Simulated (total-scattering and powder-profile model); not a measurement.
# How small crystallites broaden the lines of Sr₁₁Mg₂Si₁₀

Sr₁₁Mg₂Si₁₀, monoclinic, space group C2/m (No. 12), a = 19.738 Å, b = 4.761 Å, c = 14.903 Å and β = 112.2° (computed by DFT). The lines were simulated for X-rays of 0.4138 Å with everything equal but the crystallites: large ones, ones of 20 nm and 8 nm, and ones with a microstrain of 0.4 %. The left panel shows the shape that the simulation gives one line, without its neighbours; the right one shows the widths of all lines.

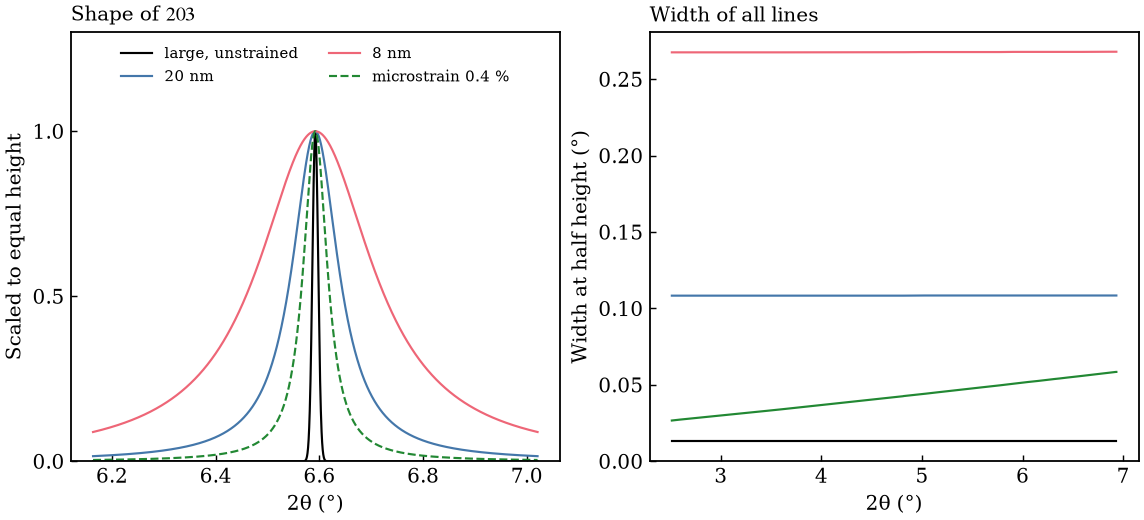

(203) at 6.6° is 0.013° wide for large, unstrained crystallites, which is the instrument's share, and 0.268° for crystallites of 8 nm. Scherrer's formula D = 0.9λ/(β cos θ), with the difference of 0.255° as β, gives 8.4 nm, close to the 8 nm put in. Microstrain, a spread of the lattice constants, broadens lines by 4ε tan θ and so acts most at high angles (0.027° to 0.059° wide over this range at 0.4 %), while the size broadens them by 1/cos θ, nearly evenly at low angles. That difference tells the two apart. Whether Sr₁₁Mg₂Si₁₀ takes this structure at room conditions isn't tested here.
